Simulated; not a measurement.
**Rb after a short run at 600 K: spectral function in the small cell's zone**

Wanted: the spectral function A(k,E) of Rb after a short run at 600 K along the parent's path.

Method: DFT, r2SCAN, plane-wave PAW, default files, scalar-relativistic.

**1. Set-up**

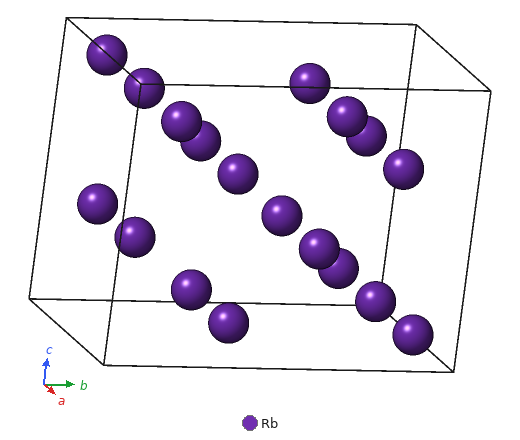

Start, viewed slightly off an axis; rubidium purple. Some periodic images of atoms are drawn too.

Coordinates:

```cif
data_structure
_symmetry_space_group_name_H-M 'Fddd:1'
_symmetry_Int_Tables_number 70
_cell_length_a 4.9023
_cell_length_b 17.7088
_cell_length_c 17.7260
_cell_angle_alpha 90.000
_cell_angle_beta 90.000
_cell_angle_gamma 90.000
_cell_volume 1538.87
loop_
_atom_site_label
_atom_site_type_symbol
_atom_site_symmetry_multiplicity
_atom_site_Wyckoff_symbol
_atom_site_fract_x
_atom_site_fract_y
_atom_site_fract_z
_atom_site_occupancy
Rb1 Rb 16 f 0.25000 0.87998 0.75000 1
```

**2. Dynamics at 600 K**

A short run with the thermostat set to 600 K, starting from rest and too brief to equilibrate, gives one displaced snapshot.

input.yaml reads:

```yaml
crystal:
  lattice:
    - [9.80464532, 0.0, 0.0]
    - [4.90232266, -8.854389805, -8.863006515]
    - [4.90232266, 8.854389805, -8.863006515]
  atoms:
    - { symbol: Rb, position: [0.125, 0.87001925, 0.62998075] }
    - { symbol: Rb, position: [0.625, 0.87001925, 0.62998075] }
    - { symbol: Rb, position: [0.875, 0.37001925, 0.12998075] }
    - { symbol: Rb, position: [0.375, 0.37001925, 0.12998075] }
    - { symbol: Rb, position: [0.5, 0.12998075, 0.87001925] }
    - { symbol: Rb, position: [0.0, 0.12998075, 0.87001925] }
    - { symbol: Rb, position: [0.25, 0.62998075, 0.37001925] }
    - { symbol: Rb, position: [0.75, 0.62998075, 0.37001925] }
    - { symbol: Rb, position: [0.125, 0.12998075, 0.37001925] }
    - { symbol: Rb, position: [0.625, 0.12998075, 0.37001925] }
    - { symbol: Rb, position: [0.875, 0.62998075, 0.87001925] }
    - { symbol: Rb, position: [0.375, 0.62998075, 0.87001925] }
    - { symbol: Rb, position: [0.5, 0.87001925, 0.12998075] }
    - { symbol: Rb, position: [0.0, 0.87001925, 0.12998075] }
    - { symbol: Rb, position: [0.25, 0.37001925, 0.62998075] }
    - { symbol: Rb, position: [0.75, 0.37001925, 0.62998075] }
kpoints:
  mp_grid: { grid: [2, 2, 2] }
scf:
  occupations: { method: fermi_dirac, width: 0.05 }
  n_extra_bands: 18
hamiltonian:
  xc: r2scan
  pseudopotentials: { kind: paw }
output:
  forces: true
md:
  timestep: 2.0
  n_steps: 60
  ensemble: nvt_langevin
  temperature: 600
  seed: 11
```

On the command line:

```bash
$ dft run input.yaml --threads 8 --pin off --max-ram 12288MiB --backend cpu --events-out ev --progress --plain --runs-dir out
```

Numbers of over 12 decimals in the logs are rounded to 6 here.

What it wrote:

```text
Warning: md: disabling space-group detection — thermal motion breaks the input geometry's symmetry, so no spatial operation reduces the k-mesh or symmetrises the density; time reversal is kept, so that k and −k are solved as one point where they differ and the mesh holds both, and exact exchange and, on two spinor components, a DFT+U term hold to it where the run has them: on two components no moment then forms, and  [...]
scf.n_extra_bands = 18 over 72 filled bands (N_el = 144.0): the run solves 90 bands
Engine: dft, aarch64-unknown-linux-gnu
Pseudopotentials: kind: paw
Pseudopotential: Rb, paw, valence charge 9, recommended cutoff 500 eV (meta_gga), Rb.paw
Functional definition: r2SCAN
  parameter k0 = 0.174
  parameter k1 = 0.065
  parameter a1 = 4.9479
  exchange = r2scan_x(k0 = k0, k1 = k1, a1 = a1)
  correlation = r2scan_c
Crystal: 16 atoms, lattice volume = 1538.869 Å³
Basis set: ecut = 500 eV, 39057 PW (Γ), exchange–correlation on 288×400×400 points (64 copies of the dense FFT grid, shifted against one another)
Bands: 90, of which v1, the nominal top of the filled ones, is band 72 counted from 1 (71 counted from 0)
Symmetry: 1 space group operations
k-points: 8
Non-local potential: Rb, projectors of the file, l = 0: 3, l = 1: 2, l = 2: 2
PAW form: soft (Blöchl's): semilocal exchange-correlation on the pseudo side does not see the compensation charge
PAW frozen core: Rb, regenerated for the run's functional (the file was generated under x = pbe(κ = 0.804, μ = 0.219515), c = pbe(β = 0.066725))
PAW one-centre angular grid: Rb, 302 points (default); XC on 160 Gauss nodes
Initial density: superposition of atomic densities (neutral atoms: chi_scale 0, normalization atom), corrected by the library's trained network
Initial wavefunctions: pseudopotential atomic-orbital guess
Functional: x = r2scan, c = r2scan; τ floored in thin density (d = 2e-4 eV/Å³)
SCF iter   1: F=—  HF=-52446.804143 eV  |F-HF|=—  |Δ(HF+E_count)|=         —  Δρ=2.30e-3  dr2=5.19e-2  dr2_τ=9.15e-3  ethr=1.77e-3  ⟨swp⟩=13.0  Hψ=3671  notcnv=0
preconditioner: auto → Kerker (q_TF=auto, 1.838 Å⁻¹)  [metal: Δε(μ)=0.041 eV  Ē_g=1.763 eV  σ=0.050 eV  W_gap=0.20  n_scr=150 (ndim 8)  ℏωp=3.8 eV  f_vac=0.000  D(μ)=20.94/eV (n_scr^D=94)]
SCF iter   2: F=—  HF=-52446.869337 eV  |F-HF|=—  |Δ(HF+E_count)|=   6.52e-2  Δρ=1.52e-3  dr2=3.27e-2  dr2_τ=1.20e-3  ethr=3.60e-5  ⟨swp⟩=4.0  Hψ=1567  notcnv=0  defer=3
SCF iter   3: F=—  HF=-52446.898610 eV  |F-HF|=—  |Δ(HF+E_count)|=   2.93e-2  Δρ=4.71e-4  dr2=4.55e-3  dr2_τ=5.23e-4  ethr=2.27e-5  ⟨swp⟩=2.0  Hψ=1291  notcnv=0
SCF iter   4: F=—  HF=-52446.900505 eV  |F-HF|=—  |Δ(HF+E_count)|=   1.89e-3  Δρ=1.74e-4  dr2=2.26e-3  dr2_τ=1.70e-4  ethr=3.16e-6  ⟨swp⟩=3.0  Hψ=1394  notcnv=0
SCF iter   5: F=—  HF=-52446.900162 eV  |F-HF|=—  |Δ(HF+E_count)|=   3.43e-4  Δρ=4.33e-5  dr2=4.76e-5  dr2_τ=2.74e-6  ethr=1.57e-6  ⟨swp⟩=2.0  Hψ=1116  notcnv=0
SCF iter   6: F=—  HF=-52446.900278 eV  |F-HF|=—  |Δ(HF+E_count)|=   1.16e-4  Δρ=1.97e-5  dr2=1.80e-5  dr2_τ=3.76e-7  ethr=3.30e-8  ⟨swp⟩=2.5  Hψ=1219  notcnv=0
SCF iter   7: F=—  HF=-52446.900269 eV  |F-HF|=—  |Δ(HF+E_count)|=   8.73e-6  Δρ=1.44e-5  dr2=4.20e-6  dr2_τ=8.47e-7  ethr=1.25e-8  ⟨swp⟩=3.0  Hψ=1241  notcnv=0
SCF iter   8: F=—  HF=-52446.900994 eV  |F-HF|=—  |Δ(HF+E_count)|=   7.25e-4  Δρ=4.49e-6  dr2=1.29e-6  dr2_τ=2.45e-8  ethr=2.92e-9  ⟨swp⟩=3.0  Hψ=1278  notcnv=0
SCF iter   9: F=—  HF=-52446.900994 eV  |F-HF|=—  |Δ(HF+E_count)|=   3.53e-7  Δρ=1.31e-6  dr2=5.19e-8  dr2_τ=4.92e-9  ethr=8.98e-10  ⟨swp⟩=2.0  Hψ=1108  notcnv=0
SCF iter  10: F=-52446.900994 eV  HF=-52446.900994 eV  |F-HF|=7.20e-10  |Δ(HF+E_count)|=   2.10e-9  Δρ=3.02e-7  dr2=4.07e-9  dr2_τ=8.79e-11  ethr=1.11e-11  ⟨swp⟩=5.9  Hψ=2647  notcnv=0
SCF 1 converged in 10 iterations: F = -52446.900994 eV  dr2 = 4.07e-9
  greatest PAW one-centre occupation: 0.975 electrons in one spin orbital (limit 2), on the Rb atom at site 5 (counted from 0), in its partial waves of l = 0
md step     0: t =     0.00 fs  T =     0.0 K  F+E_penalty+E_count = -52446.90099364 eV  E_kin = 0.000000 eV  (10 SCF iters)
Initial density: handed on by an earlier stage of this run
Initial wavefunctions: those handed on with the density
iter 1 solved again at ethr=3.04e-8 eV; its pass at ethr=3.10e-3 eV (dr2=4.38e-5 eV) is discarded
SCF iter   1: F=—  HF=-52446.900069 eV  |F-HF|=—  |Δ(HF+E_count)|=         —  Δρ=1.01e-5  dr2=3.34e-6  dr2_τ=1.96e-4  ethr=3.04e-8  ⟨swp⟩=3.1  Hψ=3653  notcnv=0
preconditioner: auto → Kerker (q_TF=auto, 1.838 Å⁻¹)  [metal: Δε(μ)=0.025 eV  Ē_g=1.758 eV  σ=0.050 eV  W_gap=0.12  n_scr=150 (ndim 8)  ℏωp=3.8 eV  f_vac=0.000  D(μ)=21.22/eV (n_scr^D=94)]
SCF iter   2: F=—  HF=-52446.901000 eV  |F-HF|=—  |Δ(HF+E_count)|=   9.32e-4  Δρ=6.07e-6  dr2=6.58e-7  dr2_τ=4.35e-8  ethr=2.32e-9  ⟨swp⟩=3.0  Hψ=1418  notcnv=0
SCF iter   3: F=—  HF=-52446.901002 eV  |F-HF|=—  |Δ(HF+E_count)|=   1.38e-6  Δρ=3.47e-6  dr2=5.05e-7  dr2_τ=6.25e-9  ethr=4.57e-10  ⟨swp⟩=2.9  Hψ=1370  notcnv=0
SCF iter   4: F=—  HF=-52446.901002 eV  |F-HF|=—  |Δ(HF+E_count)|=   2.63e-9  Δρ=6.25e-7  dr2=5.03e-8  dr2_τ=5.57e-10  ethr=3.51e-10  ⟨swp⟩=1.9  Hψ=750  notcnv=0
SCF iter   5: F=-52446.901002 eV  HF=-52446.901002 eV  |F-HF|=4.81e-9  |Δ(HF+E_count)|=   1.21e-8  Δρ=3.08e-7  dr2=7.54e-9  dr2_τ=8.72e-11  ethr=1.11e-11  ⟨swp⟩=5.8  Hψ=2498  notcnv=0
SCF 2 converged in 5 iterations: F = -52446.901002 eV  dr2 = 7.54e-9
  greatest PAW one-centre occupation: 0.975 electrons in one spin orbital (limit 2), on the Rb atom at site 2 (counted from 0), in its partial waves of l = 0
md step     1: t =     2.00 fs  T =    29.2 K  F+E_penalty+E_count = -52446.90100185 eV  E_kin = 0.060447 eV  (5 SCF iters)
iter 1 solved again at ethr=1.03e-7 eV; its pass at ethr=3.10e-3 eV (dr2=1.48e-4 eV) is discarded
SCF iter   1: F=—  HF=-52446.899558 eV  |F-HF|=—  |Δ(HF+E_count)|=         —  Δρ=1.80e-5  dr2=1.13e-5  dr2_τ=6.52e-4  ethr=1.03e-7  ⟨swp⟩=3.0  Hψ=3656  notcnv=0
preconditioner: auto → Kerker (q_TF=auto, 1.838 Å⁻¹)  [metal: Δε(μ)=0.024 eV  Ē_g=1.758 eV  σ=0.050 eV  W_gap=0.12  n_scr=150 (ndim 8)  ℏωp=3.8 eV  f_vac=0.000  D(μ)=21.23/eV (n_scr^D=94)]
SCF iter   2: F=—  HF=-52446.900988 eV  |F-HF|=—  |Δ(HF+E_count)|=   1.43e-3  Δρ=1.10e-5  dr2=2.73e-6  dr2_τ=1.45e-7  ethr=7.85e-9  ⟨swp⟩=3.1  Hψ=1418  notcnv=0
SCF iter   3: F=—  HF=-52446.900993 eV  |F-HF|=—  |Δ(HF+E_count)|=   4.55e-6  Δρ=6.59e-6  dr2=2.20e-6  dr2_τ=2.28e-8  ethr=1.90e-9  ⟨swp⟩=2.9  Hψ=1396  notcnv=0
SCF iter   4: F=—  HF=-52446.900993 eV  |F-HF|=—  |Δ(HF+E_count)|=   3.35e-8  Δρ=1.24e-6  dr2=2.24e-7  dr2_τ=2.20e-9  ethr=1.53e-9  ⟨swp⟩=1.8  Hψ=742  notcnv=0
[...]
md step    19: t =    38.00 fs  T =   389.4 K  F+E_penalty+E_count = -52446.88592778 eV  E_kin = 0.805285 eV  (5 SCF iters)
md step    20: t =    40.00 fs  T =   355.9 K  F+E_penalty+E_count = -52446.88290000 eV  E_kin = 0.736005 eV  (7 SCF iters)
md step    21: t =    42.00 fs  T =   361.1 K  F+E_penalty+E_count = -52446.87979841 eV  E_kin = 0.746776 eV  (6 SCF iters)
md step    22: t =    44.00 fs  T =   325.9 K  F+E_penalty+E_count = -52446.87658768 eV  E_kin = 0.674058 eV  (5 SCF iters)
md step    23: t =    46.00 fs  T =   299.4 K  F+E_penalty+E_count = -52446.87339371 eV  E_kin = 0.619127 eV  (5 SCF iters)
md step    24: t =    48.00 fs  T =   322.4 K  F+E_penalty+E_count = -52446.87016983 eV  E_kin = 0.666699 eV  (5 SCF iters)
md step    25: t =    50.00 fs  T =   338.5 K  F+E_penalty+E_count = -52446.86675497 eV  E_kin = 0.700171 eV  (5 SCF iters)
md step    26: t =    52.00 fs  T =   326.8 K  F+E_penalty+E_count = -52446.86305904 eV  E_kin = 0.675880 eV  (5 SCF iters)
md step    27: t =    54.00 fs  T =   329.2 K  F+E_penalty+E_count = -52446.85907518 eV  E_kin = 0.680786 eV  (5 SCF iters)
md step    28: t =    56.00 fs  T =   345.5 K  F+E_penalty+E_count = -52446.85496996 eV  E_kin = 0.714468 eV  (6 SCF iters)
md step    29: t =    58.00 fs  T =   328.5 K  F+E_penalty+E_count = -52446.85105762 eV  E_kin = 0.679434 eV  (5 SCF iters)
md step    30: t =    60.00 fs  T =   303.5 K  F+E_penalty+E_count = -52446.84729753 eV  E_kin = 0.627666 eV  (7 SCF iters)
md step    31: t =    62.00 fs  T =   319.7 K  F+E_penalty+E_count = -52446.84337200 eV  E_kin = 0.661249 eV  (5 SCF iters)
md step    32: t =    64.00 fs  T =   318.5 K  F+E_penalty+E_count = -52446.83930849 eV  E_kin = 0.658786 eV  (5 SCF iters)
md step    33: t =    66.00 fs  T =   306.1 K  F+E_penalty+E_count = -52446.83523299 eV  E_kin = 0.632963 eV  (5 SCF iters)
md step    34: t =    68.00 fs  T =   312.2 K  F+E_penalty+E_count = -52446.83102301 eV  E_kin = 0.645643 eV  (5 SCF iters)
md step    35: t =    70.00 fs  T =   344.6 K  F+E_penalty+E_count = -52446.82639152 eV  E_kin = 0.712741 eV  (5 SCF iters)
md step    36: t =    72.00 fs  T =   321.3 K  F+E_penalty+E_count = -52446.82141618 eV  E_kin = 0.664462 eV  (5 SCF iters)
md step    37: t =    74.00 fs  T =   308.6 K  F+E_penalty+E_count = -52446.81664678 eV  E_kin = 0.638162 eV  (5 SCF iters)
md step    38: t =    76.00 fs  T =   311.3 K  F+E_penalty+E_count = -52446.81221768 eV  E_kin = 0.643850 eV  (5 SCF iters)
md step    39: t =    78.00 fs  T =   309.2 K  F+E_penalty+E_count = -52446.80805681 eV  E_kin = 0.639491 eV  (5 SCF iters)
[...]
md step    49: t =    98.00 fs  T =   350.7 K  F+E_penalty+E_count = -52446.77237219 eV  E_kin = 0.725217 eV  (5 SCF iters)
md step    50: t =   100.00 fs  T =   384.7 K  F+E_penalty+E_count = -52446.76858829 eV  E_kin = 0.795587 eV  (7 SCF iters)
md step    51: t =   102.00 fs  T =   379.0 K  F+E_penalty+E_count = -52446.76482669 eV  E_kin = 0.783848 eV  (5 SCF iters)
md step    52: t =   104.00 fs  T =   370.9 K  F+E_penalty+E_count = -52446.76134046 eV  E_kin = 0.767031 eV  (5 SCF iters)
md step    53: t =   106.00 fs  T =   395.6 K  F+E_penalty+E_count = -52446.75814378 eV  E_kin = 0.818263 eV  (5 SCF iters)
md step    54: t =   108.00 fs  T =   390.1 K  F+E_penalty+E_count = -52446.75525196 eV  E_kin = 0.806759 eV  (6 SCF iters)
md step    55: t =   110.00 fs  T =   373.6 K  F+E_penalty+E_count = -52446.75233445 eV  E_kin = 0.772651 eV  (5 SCF iters)
md step    56: t =   112.00 fs  T =   359.6 K  F+E_penalty+E_count = -52446.74952781 eV  E_kin = 0.743692 eV  (5 SCF iters)
md step    57: t =   114.00 fs  T =   378.5 K  F+E_penalty+E_count = -52446.74679981 eV  E_kin = 0.782823 eV  (6 SCF iters)
md step    58: t =   116.00 fs  T =   415.4 K  F+E_penalty+E_count = -52446.74374000 eV  E_kin = 0.859198 eV  (5 SCF iters)
md step    59: t =   118.00 fs  T =   442.2 K  F+E_penalty+E_count = -52446.74045691 eV  E_kin = 0.914566 eV  (5 SCF iters)
iter 1 solved again at ethr=2.73e-7 eV; its pass at ethr=3.10e-3 eV (dr2=3.93e-4 eV) is discarded
SCF iter   1: F=—  HF=-52446.723758 eV  |F-HF|=—  |Δ(HF+E_count)|=         —  Δρ=7.67e-5  dr2=1.75e-4  dr2_τ=1.17e-2  ethr=2.73e-7  ⟨swp⟩=3.2  Hψ=4278  notcnv=0
preconditioner: auto → Kerker (q_TF=auto, 1.838 Å⁻¹)  [metal: Δε(μ)=0.003 eV  Ē_g=1.749 eV  σ=0.050 eV  W_gap=0.01  n_scr=150 (ndim 8)  ℏωp=3.8 eV  f_vac=0.000  D(μ)=21.42/eV (n_scr^D=102)]
SCF iter   2: F=—  HF=-52446.736349 eV  |F-HF|=—  |Δ(HF+E_count)|=   1.26e-2  Δρ=4.65e-5  dr2=2.78e-5  dr2_τ=2.69e-6  ethr=1.21e-7  ⟨swp⟩=3.0  Hψ=1519  notcnv=0
SCF iter   3: F=—  HF=-52446.736443 eV  |F-HF|=—  |Δ(HF+E_count)|=   9.45e-5  Δρ=2.50e-5  dr2=1.86e-5  dr2_τ=3.33e-7  ethr=1.93e-8  ⟨swp⟩=2.0  Hψ=1339  notcnv=0
SCF iter   4: F=—  HF=-52446.736444 eV  |F-HF|=—  |Δ(HF+E_count)|=   8.76e-7  Δρ=4.34e-6  dr2=1.92e-6  dr2_τ=2.76e-8  ethr=1.29e-8  ⟨swp⟩=2.0  Hψ=769  notcnv=0
SCF iter   5: F=—  HF=-52446.737163 eV  |F-HF|=—  |Δ(HF+E_count)|=   7.19e-4  Δρ=2.17e-6  dr2=2.53e-7  dr2_τ=5.42e-9  ethr=1.33e-9  ⟨swp⟩=3.0  Hψ=1427  notcnv=0
SCF iter   6: F=—  HF=-52446.737163 eV  |F-HF|=—  |Δ(HF+E_count)|=   1.20e-8  Δρ=5.34e-7  dr2=2.17e-8  dr2_τ=3.18e-10  ethr=1.76e-10  ⟨swp⟩=3.0  Hψ=1297  notcnv=0
SCF iter   7: F=-52446.737163 eV  HF=-52446.737163 eV  |F-HF|=1.32e-9  |Δ(HF+E_count)|=   5.99e-9  Δρ=2.08e-7  dr2=4.04e-9  dr2_τ=2.28e-11  ethr=1.11e-11  ⟨swp⟩=5.2  Hψ=2474  notcnv=0
SCF 61 converged in 7 iterations: F = -52446.737163 eV  dr2 = 4.04e-9
md step    60: t =   120.00 fs  T =   437.6 K  F+E_penalty+E_count = -52446.73716305 eV  E_kin = 0.905006 eV  (7 SCF iters)
SCF converged after 7 iterations
the last check of whether an eigenvalue changes by more than its tolerance under the output density was not made (final_scf_spared)
Free energy (F): -52446.737163 eV
Harris-Foulkes:  -52446.737163 eV  (|F-HF|=1.32e-9)
Internal energy: -52446.563414 eV  (E = F + TS)
E sigma→0 (E₀):  -52446.650289 eV
Entropy (-TS):   -0.173749 eV (-10.859 meV/atom)
Fermi energy:    1.922555 eV
--- Per-component energies (eV) ---
  E_band       = -2044.629671
  E_kinetic    = 3059.546820
  E_local      = -11662.562962  (includes V_loc(G=0)·N_el)
  E_nonlocal   = 2760.101511
  E_hartree    = 3322.476726
  E_xc         = -1967.612637
  E_vxc        = -2378.928048  (∫ρ·V_xc dr)
  E_paw        = -42157.107500  (= ΣΔE_a)
  E_vpaw       = -600.274536  (= ΣTr[D̂ρ^β])
  E_aug_tail   = -0.000006  (compensation charges beyond the density's cutoff)
  E_vtau       = 132.534042  (kinetic-family band-sum trace: ∫τ·v_τ [+ j·A + Jᵃ·Aᵃ] dr)
  E_ewald      = -5799.054527
  E_core_change = -2.350838  (= ΣΔE_core)
  E_smearing   = -0.173749  (= −TS)
  E_closure    = -0.000000  (closes the sum)
  Σ components = -52446.737163   (vs F -52446.737163, Δ=0.00e0)
--- Forces (eV/Å), atoms counted from 1 ---
  atom   1  Rb    -0.06091946     0.01297627    -0.04973064
  atom   2  Rb     0.05147743     0.05232878     0.12434736
  atom   3  Rb     0.06588904     0.10840773    -0.13837611
  atom   4  Rb    -0.04491994     0.06890008    -0.03008648
  atom   5  Rb     0.13279135    -0.05173174    -0.04656042
  atom   6  Rb    -0.13929580     0.00478830     0.16998638
  atom   7  Rb    -0.02853963     0.00932396     0.03671511
  atom   8  Rb     0.00673195    -0.00710087    -0.02542564
  atom   9  Rb    -0.00457482    -0.06796553    -0.03188778
  atom  10  Rb     0.00793318    -0.08865965     0.07805832
  atom  11  Rb     0.01855237    -0.14111043    -0.01521471
  atom  12  Rb    -0.02734451    -0.03995394    -0.11738831
  atom  13  Rb     0.00405121     0.03844975     0.00727763
  atom  14  Rb     0.00918006    -0.01300815     0.00554189
  atom  15  Rb    -0.00310422     0.01762722    -0.05983814
  atom  16  Rb     0.01209674     0.09671565     0.09256781
  max |Σ_I F_I| component: 1.37e-5 eV/Å
--- MD trajectory: 60 steps, t = 0.0 → 120.0 fs ---
  final state: T = 437.6 K   F+E_penalty+E_count = -52446.73716305 eV   E_kin = 0.905006 eV
```

Run time: 15 min. Hardware: 8 threads of Arm Neoverse V2, shared host; peak memory 8.4 GiB.

Reading the cycles: dr2 is the Hartree energy of the density residual (eV), the measure of convergence; HF is the Harris–Foulkes estimate of the energy, which meets the free energy F at convergence.

Rows from the run:

```
time (fs)  T (K)  potential (meV/atom)
      0.0      0                   0.0
      8.0     87                   0.0
     16.0     96                   0.1
     24.0    193                   0.2
     32.0    256                   0.5
     40.0    356                   1.1
     48.0    322                   1.9
     56.0    345                   2.9
     64.0    319                   3.9
     72.0    321                   5.0
     80.0    313                   6.1
     88.0    329                   7.0
     96.0    381                   7.8
    104.0    371                   8.7
    112.0    360                   9.5
    120.0    438                  10.2
```

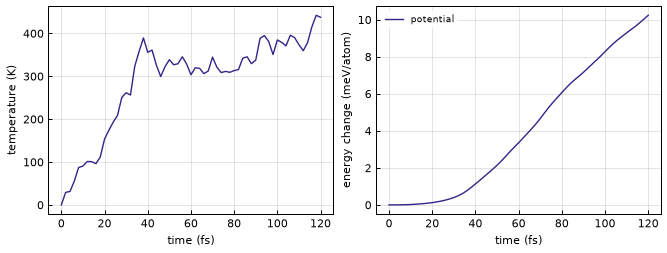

Temperature and energies against time.

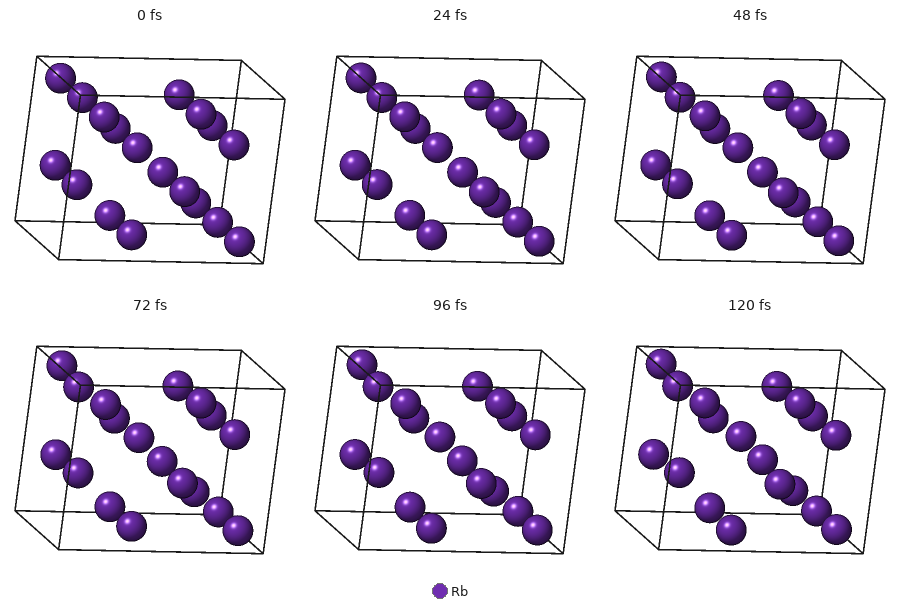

6 frames of the run.

Mean square displacement at the end: Rb 0.062 Å².

Positions (Å) and forces (eV/Å) at 120.0 fs:

```xyz
16
Lattice="9.805 0.000 0.000 4.902 -8.854 -8.863 4.902 8.854 -8.863" Properties=species:S:1:pos:R:3:forces:R:3 pbc="T T T"
Rb    8.764   -2.089  -13.289   -0.061    0.013   -0.050
Rb   13.370   -2.294  -13.367    0.051    0.052    0.124
Rb   10.790   -2.456   -4.164    0.066    0.108   -0.138
Rb    6.051   -2.268   -4.311   -0.045    0.069   -0.030
Rb    9.558    6.777   -8.732    0.133   -0.052   -0.047
Rb    4.986    6.757   -9.086   -0.139    0.005    0.170
Rb    7.393   -2.154   -8.970   -0.029    0.009    0.037
Rb   12.234   -2.188   -8.527    0.007   -0.007   -0.025
Rb    3.604    2.218   -4.410   -0.005   -0.068   -0.032
Rb    8.623    2.113   -4.641    0.008   -0.089    0.078
Rb   15.919    2.208  -13.284    0.019   -0.141   -0.015
Rb   11.037    2.175  -13.116   -0.027   -0.040   -0.117
Rb    9.705   -6.474   -8.879    0.004    0.038    0.007
Rb    4.779   -6.343   -8.843    0.009   -0.013    0.006
Rb    7.388    2.445   -8.796   -0.003    0.018   -0.060
Rb   12.389    2.222   -9.097    0.012    0.097    0.093
```

Numbers from this step:

* free energy: -52446.7372 eV
* energy at zero smearing: -52446.6503 eV
* smearing term TS: 0.1737 eV
* Fermi energy: 1.923 eV
* symmetry operations: 1

(Part 1 of 2 ends here.)

[Logs are printed without paths, hosts, clocks, repeated set-up lines and the standing remarks that a program may print on its own settings, such as how far it seeks lower states.]

[Hosts, paths, dates, database ids (printed as entryN), source tags and the programs' standing remarks are cut or masked in the printed files.]

[Maps of the electrostatic potential energy from the program leave out the sawtooth potential of an applied field or a dipole correction, so their vacuum need not be flat; work functions include it.]
